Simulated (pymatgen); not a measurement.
# MnO₂: X-ray and neutron lines compared

MnO₂ in the tetragonal space group I4/m, with a = 9.815 Å and c = 2.847 Å. The two patterns below are simulations from the same structure, for Cu Kα radiation (1.5418 Å) and neutrons of 1.909 Å (without magnetic scattering). The axis d doesn’t depend on the wavelength, so lines of the same planes stand at the same place.

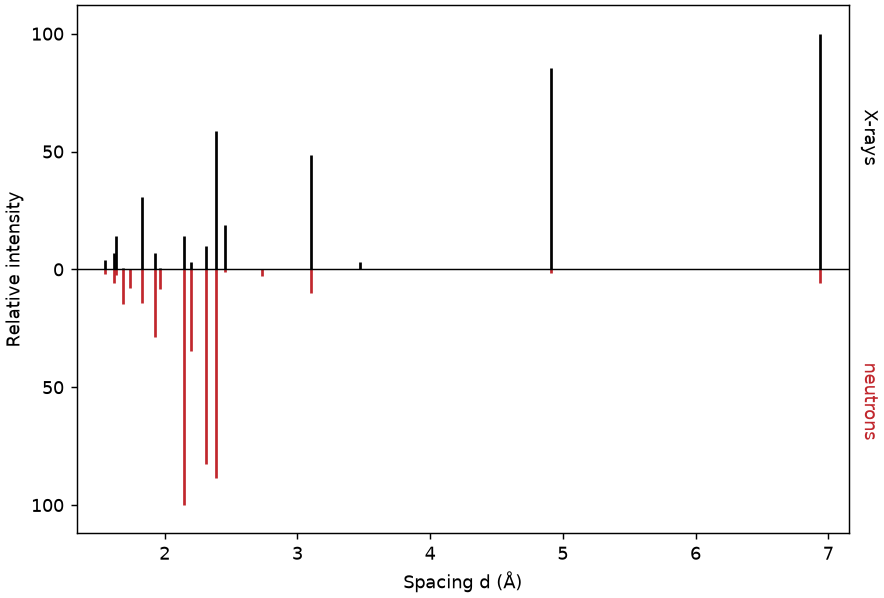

In the range that both cover, (110) (d = 6.940 Å) is the strongest line with X-rays and (301) (d = 2.148 Å) with neutrons. (301) goes from 14 % with X-rays to 100 % with neutrons. (110) goes from 100 % with X-rays to 6 % with neutrons. X-rays scatter from electrons, so Mn with 25 of them outweighs O with 8, and the atoms' scattering falls off towards small d. Neutrons scatter from nuclei, without such a fall-off, and with scattering lengths that have nothing to do with the number of electrons: −3.7 fm for Mn and 5.8 fm for O. The negative sign of Mn means a phase opposite to that of the other nuclei. The X-ray pattern was computed with B factors of 0.5 to 0.6 Å², the neutron pattern with the atoms at rest. Both patterns are scaled to their strongest line in the range shown; lines under about 1 % are missing.

Measured cost of the runs behind these results (pymatgen, MnO2), all on 1 thread of Arm Neoverse V1, shared host:

| run | wall time |
| --- | --- |
| X-ray powder pattern | 1.4 s |
| neutron powder pattern | 1.5 s |
